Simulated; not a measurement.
Run report: CH₃BFN, single-point calculation

- system: CH₃BFN
- method: RKS B97M-V/def2-TZVPP

The geometry comes from this level: PBE0-D4/def2-TZVP.

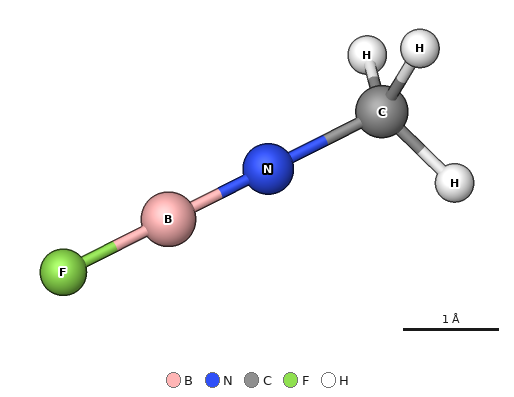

Fig. 1: The structure (ball-and-stick view, seen at a tilt).

**The input**
```yaml
crystal:
  periodic: [false, false, false]
  atoms:
    - {symbol: B, position_ang: [0.091247, 0.240168, 0.868507]}
    - {symbol: N, position_ang: [-0.726424, -0.446076, 0.250861]}
    - {symbol: C, position_ang: [-1.657084, -1.227099, -0.451896]}
    - {symbol: F, position_ang: [0.952207, 0.962710, 1.518698]}
    - {symbol: H, position_ang: [-2.157039, -0.642995, -1.230938]}
    - {symbol: H, position_ang: [-1.172795, -2.080666, -0.936588]}
    - {symbol: H, position_ang: [-2.430145, -1.619542, 0.216275]}
basis:
  gaussian: {orbitals: def2-TZVPP}
hamiltonian: {xc: {name: B97M-V}}
```

Hardware: 4 threads of Arm Neoverse V1, 23 GiB of memory available, shared host.

Command:
```bash
dft run in.yaml --threads 4 --pin off --events-out ev --progress --plain --max-ram 9574MiB
```

**Output**
```
Functional definition: B97M-V
  name "B97M-V"
  cite "Mardirossian & Head-Gordon, J. Chem. Phys. 142, 074111 (2015) doi:10.1063/1.4907719"
  cite "Becke, J. Chem. Phys. 107, 8554 (1997) doi:10.1063/1.475007"
  cite "Vydrov & Van Voorhis, J. Chem. Phys. 133, 244103 (2010) doi:10.1063/1.3521275"
  # Of w^i u^j: cxij and so on, Table III.
  parameter cx00 = 1.000
  parameter cx01 = 1.308
  parameter cx02 = 1.901
  parameter cx10 = 0.416
  parameter cx11 = 3.070
  parameter css00 = 1.000
  parameter css02 = -1.855
  parameter css10 = -5.668
  parameter css32 = -20.497
  parameter css42 = -20.364
  parameter cos00 = 1.000
  parameter cos01 = 1.573
  parameter cos03 = -6.298
  parameter cos10 = 2.535
  parameter cos32 = -6.427
  parameter b = 6.0
  parameter c = 0.01
  gx(w, u) = cx00 + cx01*u + cx02*u^2 + (cx10 + cx11*u)*w
  gss(w, u) = css00 + css02*u^2 + css10*w + (css32*w^3 + css42*w^4)*u^2
  gos(w, u) = cos00 + cos01*u + cos03*u^3 + cos10*w + cos32*w^3*u^2
  exchange = spin_sum(e_x_unif_s*gx(b97_w, b97_u_x))
  correlation = spin_sum(e_c_pw_mod_same_spin*gss(b97_w, b97_u_same))
      + integral(e_c_pw_mod_opposite_spin*gos(b97_w_opposite, b97_u_opposite)) + vv10(b, c)
837 factors; their error is unknown
mean field evaluation 1: about -5961.5894 eV, gradient 7.1e1 eV
mean field evaluation 2: about -5926.8334 eV, gradient 1.3e2 eV
mean field evaluation 4: about -5971.6392 eV, gradient 1.0e1 eV
mean field evaluation 8: about -5971.7916 eV, gradient 2.6e-1 eV
mean field evaluation 16: about -5971.7772 eV, gradient 2.8e-4 eV
mean field -5971.77715893 eV, -219.4587627746 hartree, gradient 2.3e-5 eV, S^2 0.000000; 0 other end points of the search recorded, 0 dependent functions left out
reference -5971.77721778 eV, -219.4587649373 hartree; 15, 15 occupied and 151, 151 virtual orbitals, 837 factors
Total energy: -5971.77721778 eV, -219.4587649373 hartree
```

**Results in brief**

- outcome: converged
- total energy: −5971.7772 eV
- SCF solution under orbital rotations: stable
- wall time: 3.6 s (CPU time 13 s)
- peak memory: 0.47 GiB
